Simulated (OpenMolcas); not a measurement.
**CH (SMILES [CH]): a chain of runs**

We compute a single-point energy (ROHF/6-31G**), then the energy (CASSCF(3,3)/6-31G**), then a single-point energy (CASPT2(3,3)/6-31G**), then the energy (SC-NEVPT2(3,3)/6-31G**), then the energy (MRCI(3,3)/6-31G**) of CH. 

Program for the calculation: OpenMolcas 26.06.

3 further runs of the same task are left out: 1 that didn't finish, 2 set aside as unsound or not needed.

**What is known from experiment.**

**Q: What was measured, and how?**

A: Both sources treat gas-phase CH. One fits rovibronic lines from laboratory and stellar spectra together [1]. The other records the C²Σ⁺–X²Π bands by pulsed cavity ring-down spectroscopy in a supersonic acetylene/argon slit-jet plasma, and fits them jointly with earlier lines [2]. Uncertainties on the fitted constants are one standard deviation. Values are for ¹²CH unless ¹³CH is named.

**Q: How long is the bond?**

A: In the X²Π ground state the equilibrium length is 1.1198 Å [1]. It is 1.1037 Å in A²Δ and 1.1637 Å in B²Σ⁻ [1]; the last appears to rest on two fitted levels, v = 0 and 1.

For C²Σ⁺ the sources disagree: 1.12777 Å [1] against 1.115798 ± 0.000017 Å [2]. The second is consistent with the equilibrium rotational constant of 14.5634 ± 0.0004 cm⁻¹ [2]. The first is the length that follows from the v = 0 constant, so it appears to be an r₀ value listed as r_e, and the shorter length is the one to compare with a computed minimum.

**Q: What are the rotational constants of the individual levels?**

A: For v = 0 they are 14.19225 ± 0.00006 cm⁻¹ in X²Π, 14.57906 ± 0.00006 cm⁻¹ in A²Δ and 12.6403 ± 0.0002 cm⁻¹ in B²Σ⁻ [1]. Ground-state ¹³CH has 14.1084 ± 0.0001 cm⁻¹ [1].

For C²Σ⁺, v = 0, the two fits give 14.25572 ± 0.00009 cm⁻¹ [1] and 14.25556 ± 0.00004 cm⁻¹ [2], the latter from a larger set of lines. The constant falls to 13.5144 ± 0.0003 cm⁻¹ in v = 1 and 12.6058 ± 0.0004 cm⁻¹ in v = 2 [2].

**Q: What are the vibrational frequencies?**

A: The ground-state fundamental lies at 2732.979 ± 0.001 cm⁻¹, and at 2725.167 ± 0.002 cm⁻¹ in ¹³CH [1]. The harmonic frequency of the ground state is 2860.92 cm⁻¹ [1]. Anharmonicity thus lowers the fundamental by 128 cm⁻¹, and a harmonic calculation is to be set against the higher figure.

The harmonic frequency is 2923.38 cm⁻¹ in A²Δ [1]. In C²Σ⁺ it is 2853.17 cm⁻¹ [1] or 2853.42 ± 0.03 cm⁻¹ [2].

**Q: What are the electronic and dissociation energies?**

A: Measured between potential minima, A²Δ lies 23148.74 cm⁻¹ above the ground state [1]. C²Σ⁺ lies 31809.64 cm⁻¹ [1] or 31809.54 ± 0.01 cm⁻¹ [2] above it. The C–X origin between the v = 0 levels is at 31791.6484 ± 0.0006 cm⁻¹ [2].

The spin-orbit constant for v = 0 is 28.143 ± 0.008 cm⁻¹ in ground-state ¹³CH and −1.102 ± 0.001 cm⁻¹ in A²Δ of ¹²CH [1].

The ground-state well depth D_e is 29374 ± 10 cm⁻¹, quoted from earlier work [1]. The dissociation energy from the lowest level, D₀, is given as 27960 ± 10 cm⁻¹ [1]. The two differ by the zero-point energy and do not appear to be independent determinations.

Sources

[1] "CH in stellar atmospheres: an extensive linelist" (2014, arXiv:1410.4005)
[2] "Cavity Ring-down UV spectroscopy of the C$^2\Sigma^+$-X$^2\Pi$ electronic transition of CH" (2019, arXiv:1905.00251)

The runs below aren't set against these values.

### 1 Starting point

The species is CH (2 atoms), meant as a doublet with charge 0. As SMILES, `[CH]`. The C1–H2 distance was set to 1.393 Å, away from the relaxed value.

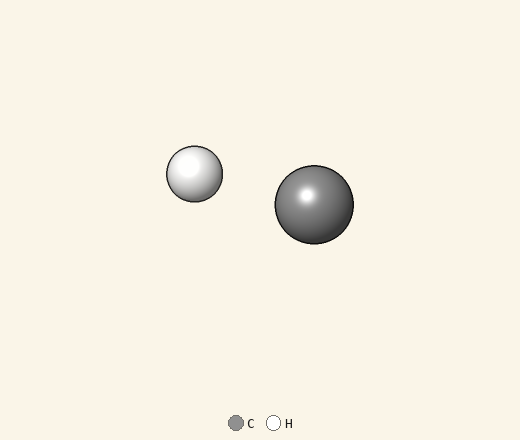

The structure, seen from a chosen angle (carbon grey, hydrogen white).

### 2 A single-point energy at ROHF/6-31G(d,p) (spherical functions) (run 1)

mol.xyz reads:

```xyz
2

C      0.000000     0.000000    -0.278560
H      0.000000     0.000000     1.114340
```

step1.input reads:

```
* CH Hartree-Fock

&GATEWAY
  BasLib=$CurrDir
  Coord=mol.xyz
  Basis=6-31Gss
  Group=NoSym

&SEWARD

&SCF
  UHF
  Spin=2
  Scramble=0.25
  PrOrbitals=1 1

&RASSCF
  FileOrb=$Project.UnaOrb
  Spin=2
  Nactel=1 0 0
  Inactive=3
  Ras2=1
  OutOrbitals=Canonical
  OrbListing=Nothing
```

The basis set 6-31G** is read from a file made from the Basis Set Exchange's data (not shown).

The run is started by

```console
$ export MOLCAS_MEM=1860
$ pymolcas step1.input > step1.log
```

Output:

```text
--- Start Module: gateway ---
[...]
--- Stop Module: gateway /rc=_RC_ALL_IS_WELL_ ---
[...]
      Basis functions           19
[...]
--- Start Module: scf ---
[...]
       Convergence after  21 Iterations
[...]
::    Total SCF energy                                -38.2387938575
[...]
      Total spin, S                                     0.5069977373
[...]
--- Stop Module: scf /rc=_RC_ALL_IS_WELL_ ---
--- Start Module: rasscf ---
[...]
      Number of active orbitals                  1
[...]
      Spin quantum number                      0.5
[...]
      Active orbitals                            1
[...]
      Number of CSFs                             1
[...]
      Number of root(s) required                 1
[...]
      Convergence after  7 iterations
[...]
      printout of CI-coefficients larger than  0.05 for root  1
      energy=     -38.234812
      conf/sym  1     Coeff  Weight
             1  u   1.00000 1.00000
      Natural orbitals and occupation numbers for root  1
      sym 1:   1.000000
      ************************************************************************************************************************
      *                                                    Final results                                                     *
[...]
::    RASSCF root number  1 Total energy:    -38.23481188
[...]
      Total electronic charge=    7.000000
      Total            charge=   -0.000000
[...]
      Dipole Moment (debye):
      Origin of the operator (angstrom)=    0.0000    0.0000   -0.1706
                   X= -2.1109E-06               Y= -1.1554E-06               Z=  9.3017E-01           Total=  9.3017E-01
      Quadrupole Moment (debye*angstrom):
[...]
--- Stop Module: rasscf /rc=_RC_ALL_IS_WELL_ ---
[...]
```

It took 2.5 s on 1 thread of Arm Neoverse V1, shared host; peak memory 0.37 GiB.

### 3 The energy at CASSCF(3,3)/6-31G(d,p) (spherical functions) (run 2)

mol.xyz is that of step 2.

step2.inp reads:

```
* CH CASSCF
&gateway
baslib
$CurrDir
coord
mol.xyz
basis
6-31Gss
group
NoSym
&seward
&rasscf
fileorb
$CurrDir/step1.RasOrb
spin
2
nactel
3 0 0
inactive
2
ras2
3
orblisting
Nothing
orbappear
Compact
```

The basis set 6-31G** is read from a file made from the Basis Set Exchange's data (not shown).

The run is started by

```console
$ export MOLCAS_MEM=1860
$ pymolcas step2.inp > step2.log
```

Output:

```text
--- Start Module: gateway ---
[...]
--- Stop Module: gateway /rc=_RC_ALL_IS_WELL_ ---
--- Start Module: seward ---
[...]
      Basis functions           19
--- Stop Module: seward /rc=_RC_ALL_IS_WELL_ ---
--- Start Module: rasscf ---
[...]
      Number of active orbitals                  3
[...]
      Spin quantum number                      0.5
[...]
      Active orbitals                            3
[...]
      Number of CSFs                             8
[...]
      Number of root(s) required                 1
[...]
      Convergence after 14 iterations
[...]
      printout of CI-coefficients larger than  0.05 for root  1
      energy=     -38.256203
      conf/sym  111     Coeff  Weight
             1  2u0  -0.98477 0.96977
             8  0u2  -0.17385 0.03023
      Natural orbitals and occupation numbers for root  1
      sym 1:   1.939549   1.000000   0.060451
      ************************************************************************************************************************
      *                                                    Final results                                                     *
[...]
::    RASSCF root number  1 Total energy:    -38.25620320
[...]
      Total electronic charge=    7.000000
      Total            charge=   -0.000000
[...]
      Dipole Moment (debye):
      Origin of the operator (angstrom)=    0.0000    0.0000   -0.1706
                   X= -1.0230E-09               Y= -1.1718E-09               Z=  7.7804E-01           Total=  7.7804E-01
      Quadrupole Moment (debye*angstrom):
[...]
--- Stop Module: rasscf /rc=_RC_ALL_IS_WELL_ ---
[...]
```

Run time: 1.9 s. Hardware: 1 thread of Arm Neoverse V1, shared host; peak memory 0.37 GiB.

### 4 The energy at CASPT2(3,3)/6-31G(d,p) (spherical functions) (run 3)

mol.xyz is that of step 3.

step3.inp reads:

```
* CH CASPT2

&GATEWAY
  BasLib
  $CurrDir
  Coord
  mol.xyz
  Basis
  6-31Gss
  Group
  NoSym

&SEWARD

&RASSCF
  FileOrb
  $CurrDir/step2.RasOrb
  Spin
  2
  Nactel
  3 0 0
  Inactive
  2
  Ras2
  3
  OrbListing
  Nothing
  OrbAppear
  Compact

&CASPT2
  Imaginary
  0.1
  Frozen
  1
```

The basis set 6-31G** is read from a file made from the Basis Set Exchange's data (not shown).

The run is started by

```console
$ export MOLCAS_MEM=1860
$ pymolcas step3.inp > step3.log
```

Output:

```text
--- Start Module: gateway ---
[...]
--- Stop Module: gateway /rc=_RC_ALL_IS_WELL_ ---
[...]
      Basis functions           19
[...]
--- Start Module: rasscf ---
[...]
      Number of active orbitals                  3
[...]
      Spin quantum number                      0.5
[...]
      Active orbitals                            3
[...]
      Number of CSFs                             8
[...]
      Number of root(s) required                 1
[...]
      Convergence after  4 iterations
[...]
      printout of CI-coefficients larger than  0.05 for root  1
      energy=     -38.256203
      conf/sym  111     Coeff  Weight
             1  2u0  -0.98477 0.96977
             8  0u2  -0.17385 0.03023
      Natural orbitals and occupation numbers for root  1
      sym 1:   1.939549   1.000000   0.060451
      ************************************************************************************************************************
      *                                                    Final results                                                     *
[...]
::    RASSCF root number  1 Total energy:    -38.25620320
[...]
      Total electronic charge=    7.000000
      Total            charge=   -0.000000
[...]
      Dipole Moment (debye):
      Origin of the operator (angstrom)=    0.0000    0.0000   -0.1706
                   X= -1.2118E-09               Y= -1.3610E-09               Z=  7.7804E-01           Total=  7.7804E-01
      Quadrupole Moment (debye*angstrom):
[...]
--- Stop Module: rasscf /rc=_RC_ALL_IS_WELL_ ---
--- Start Module: caspt2 ---
[...]
 ###    WARNING: User changed nr of frozen orbitals.                         ###
 ###############################################################################
[...]
      E2 (Variational):          -0.0730815889
      Total energy:             -38.3292847865
[...]
      Reference weight:           0.97210
[...]
::    CASPT2 Root  1     Total energy:    -38.32928479
[...]
--- Stop Module: caspt2 /rc=_RC_ALL_IS_WELL_ ---
[...]
```

Wall time 1.8 s (1 thread of Arm Neoverse V1, shared host); peak memory 0.37 GiB.

### 5 A single-point energy at SC-NEVPT2(3,3)/6-31G(d,p) (spherical functions) (run 4)

mol.xyz is that of step 4.

step4.inp reads:

```
&GATEWAY
 BasLib=$CurrDir
 Coord=mol.xyz
 Basis=6-31Gss
 Group=NoSym

&SEWARD

&RASSCF
 FileOrb=$CurrDir/step2.RasOrb
 Spin=2
 Nactel=3 0 0
 Inactive=2
 Ras2=3
 OrbListing=Nothing
 OrbAppear=Compact

&CASPT2
 SC-NEVPT2
 Frozen=1
```

The basis set 6-31G** is read from a file made from the Basis Set Exchange's data (not shown).

The run is started by

```console
$ export MOLCAS_MEM=1860
$ pymolcas step4.inp > step4.log
```

Output:

```text
--- Start Module: gateway ---
[...]
--- Stop Module: gateway /rc=_RC_ALL_IS_WELL_ ---
[...]
      Basis functions           19
[...]
--- Start Module: rasscf ---
[...]
      Number of active orbitals                  3
[...]
      Spin quantum number                      0.5
[...]
      Active orbitals                            3
[...]
      Number of CSFs                             8
[...]
      Number of root(s) required                 1
[...]
      Convergence after  4 iterations
[...]
      printout of CI-coefficients larger than  0.05 for root  1
      energy=     -38.256203
      conf/sym  111     Coeff  Weight
             1  2u0  -0.98477 0.96977
             8  0u2  -0.17385 0.03023
      Natural orbitals and occupation numbers for root  1
      sym 1:   1.939549   1.000000   0.060451
      ************************************************************************************************************************
      *                                                    Final results                                                     *
[...]
::    RASSCF root number  1 Total energy:    -38.25620320
[...]
      Total electronic charge=    7.000000
      Total            charge=   -0.000000
[...]
      Dipole Moment (debye):
      Origin of the operator (angstrom)=    0.0000    0.0000   -0.1706
                   X= -1.2118E-09               Y= -1.3610E-09               Z=  7.7804E-01           Total=  7.7804E-01
      Quadrupole Moment (debye*angstrom):
[...]
--- Stop Module: rasscf /rc=_RC_ALL_IS_WELL_ ---
--- Start Module: caspt2 ---
[...]
 ###    WARNING: User changed nr of frozen orbitals.                         ###
 ###############################################################################
[...]
      E2 (Variational):          -0.0698915039
[...]
      E2 (Variational):          -0.0698463542
      Total energy:             -38.3260495518
[...]
      Reference weight:           0.97457
[...]
::    SC-NEVPT2 Root  1     Total energy:    -38.32604955
[...]
--- Stop Module: caspt2 /rc=_RC_ALL_IS_WELL_ ---
[...]
```

Wall time 1.8 s (1 thread of Arm Neoverse V1, shared host); peak memory 0.37 GiB.

### 6 The energy at MRCI(3,3)/6-31G(d,p) (spherical functions) (run 5)

mol.xyz is that of step 5.

step5.input reads:

```
>>> EXPORT MOLCAS_PRINT=2
&GATEWAY
BasLib=$CurrDir
Coord=mol.xyz
Basis=6-31Gss
Group=NoSym
&SEWARD
&RASSCF
FileOrb=$CurrDir/step2.RasOrb
Spin=2
Nactel=3 0 0
Inactive=2
Ras2=3
OrbListing=Nothing
OrbAppear=Compact
&MOTRA
LumOrb
Frozen=1
&GUGA
Electrons=5
Spin=2
Inactive=1
Active=3
CIAll=1
&MRCI
SDCI
```

The basis set 6-31G** is read from a file made from the Basis Set Exchange's data (not shown).

The run is started by

```console
$ export MOLCAS_MEM=1860
$ pymolcas step5.input > step5.log
```

Output:

```text
--- Start Module: gateway ---
[...]
--- Stop Module: gateway /rc=_RC_ALL_IS_WELL_ ---
[...]
      Basis functions           19
[...]
      Number of active orbitals                  3
[...]
      Spin quantum number                      0.5
[...]
      Active orbitals                            3
[...]
      Number of CSFs                             8
[...]
      Number of root(s) required                 1
[...]
      Convergence after  4 iterations
[...]
      printout of CI-coefficients larger than  0.05 for root  1
      energy=     -38.256203
      conf/sym  111     Coeff  Weight
             1  2u0  -0.98477 0.96977
             8  0u2  -0.17385 0.03023
      Natural orbitals and occupation numbers for root  1
      sym 1:   1.939549   1.000000   0.060451
      ************************************************************************************************************************
      *                                                    Final results                                                     *
[...]
::    RASSCF root number  1 Total energy:    -38.25620320
[...]
      Dipole Moment (debye):
      Origin of the operator (angstrom)=    0.0000    0.0000   -0.1706
                   X= -1.2118E-09               Y= -1.3610E-09               Z=  7.7804E-01           Total=  7.7804E-01
      Quadrupole Moment (debye*angstrom):
[...]
      *** WARNING: Default frozen orbitals is overwritten by user input.
      *** Default values:   1
[...]
--- Start Module: guga ---
[...]
--- Stop Module: guga /rc=_RC_ALL_IS_WELL_ ---
--- Start Module: mrci ---
[...]
       (But an ACPF correction will be computed)
       USE THE DEFAULT ACPF G-VALUE GFAC=  0.40000000000000002
[...]
                      CI ENERGY:   -38.34711672
[...]
                ACPF CORRECTION:    -0.00282047
[...]
      Total electronic charge=    7.000000
      Total            charge=   -0.000000
[...]
     ACPF CORRECTION:     -0.00282047
[...]
  CI State   1     Total energy:    -38.34711672     QDav:     -0.00480006     QACPF:     -0.00282047
[...]
--- Stop Module: mrci /rc=_RC_ALL_IS_WELL_ ---
[...]
```

Run time: 1.9 s. Hardware: 1 thread of Arm Neoverse V1, shared host; peak memory 0.37 GiB.

### 7 Results

```
                          quantity                                                                value
 run 1, ROHF/6-31G**: total energy                                                         -38.23481 Eh
run 1, ROHF/6-31G**: dipole moment                                                               0.93 D
        run 2, CASSCF(3,3)/6-31G**  no result (a known fault or a wrong state: its values are left out)
        run 3, CASPT2(3,3)/6-31G**  no result (a known fault or a wrong state: its values are left out)
     run 4, SC-NEVPT2(3,3)/6-31G**  no result (a known fault or a wrong state: its values are left out)
          run 5, MRCI(3,3)/6-31G**  no result (a known fault or a wrong state: its values are left out)
```

**Reading.** 4 of the 5 runs ended normally but are set aside, since settings or state are in doubt.
